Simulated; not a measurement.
## Single-point calculation, with input and output: AlH$_{4}$O (charge +1)

AlH$_{4}$O, charge +1, computed with RKS B3LYP-D4/def2-TZVPP.

The geometry is a minimum found at another level. The geometry comes from this level: PBE0-D4/def2-TZVP.

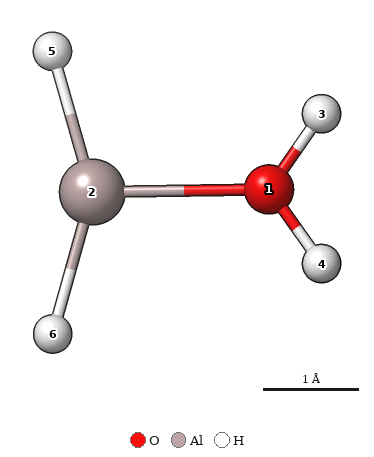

*The structure (ball-and-stick view, seen on its broad side; atoms are numbered from 1 in the order of the input). Sticks mark near contacts.*

Bond lengths as drawn: Al–H 1.55 Å, Al–O 1.88 Å and H–O 0.97 Å.

Input file:
```yaml
crystal:
  periodic: [false, false, false]
  atoms:
    - {symbol: O, position_ang: [0.032738, -0.891438, 0.059398]}
    - {symbol: Al, position_ang: [-0.035305, 0.981219, -0.065903]}
    - {symbol: H, position_ang: [-0.242495, -1.507311, -0.636670]}
    - {symbol: H, position_ang: [0.346677, -1.387468, 0.830750]}
    - {symbol: H, position_ang: [-0.607132, 1.290408, -1.477891]}
    - {symbol: H, position_ang: [0.505508, 1.514591, 1.290316]}
basis:
  gaussian: {orbitals: def2-TZVPP}
total_charge: 1
hamiltonian: {xc: {name: B3LYP}, dispersion: d4}
```

Run on 2 threads of Arm Neoverse V2, 23 GiB of memory available, shared host.

Launched with:
```bash
dft run in.yaml --threads 2 --pin off --events-out ev --progress --plain --max-ram 4352MiB
```

What the program printed:
```
Functional definition: B3LYP
  name "B3LYP"
  cite "Stephens, Devlin, Chabalowski & Frisch, J. Phys. Chem. 98, 11623 (1994) doi:10.1021/j100096a001"
  cite "Becke, Phys. Rev. A 38, 3098 (1988) doi:10.1103/PhysRevA.38.3098"
  cite "Lee, Yang & Parr, Phys. Rev. B 37, 785 (1988) doi:10.1103/PhysRevB.37.785"
  cite "Vosko, Wilk & Nusair, Can. J. Phys. 58, 1200 (1980) doi:10.1139/p80-159"
  parameter a0 = 0.2
  parameter ax = 0.72
  parameter ac = 0.81
  exchange = (1 - a0 - ax)*slater_x + ax*b88_x + a0*exact_x
  correlation = (1 - ac)*vwn_rpa_c + ac*lyp_c
680 factors; their error is unknown
mean field evaluation 1: about -8691.1941 eV, gradient 9.4e1 eV
mean field evaluation 2: about -8660.5058 eV, gradient 1.5e2 eV
mean field evaluation 4: about -8704.2958 eV, gradient 1.5e0 eV
mean field evaluation 8: about -8704.3019 eV, gradient 5.1e-2 eV
mean field evaluation 16: about -8704.3120 eV, gradient 1.3e-5 eV
mean field -8704.31200741 eV, -319.8775662778 hartree, gradient 1.3e-5 eV, S^2 0.000000; 0 other end points of the search recorded, 0 dependent functions left out
reference -8704.31222566 eV, -319.8775742982 hartree; 12, 12 occupied and 117, 117 virtual orbitals, 680 factors
Total energy: -8704.38154475 eV, -319.8801217280 hartree
```

Results in brief:

```tsv
quantity	value
outcome	converged
total energy	−8704.3815 eV
mean-field energy	−8704.3122 eV
dispersion energy	−0.0693 eV
SCF solution under orbital rotations	stable
wall time	1.1 s (CPU time 2 s)
peak memory	0.17 GiB
```
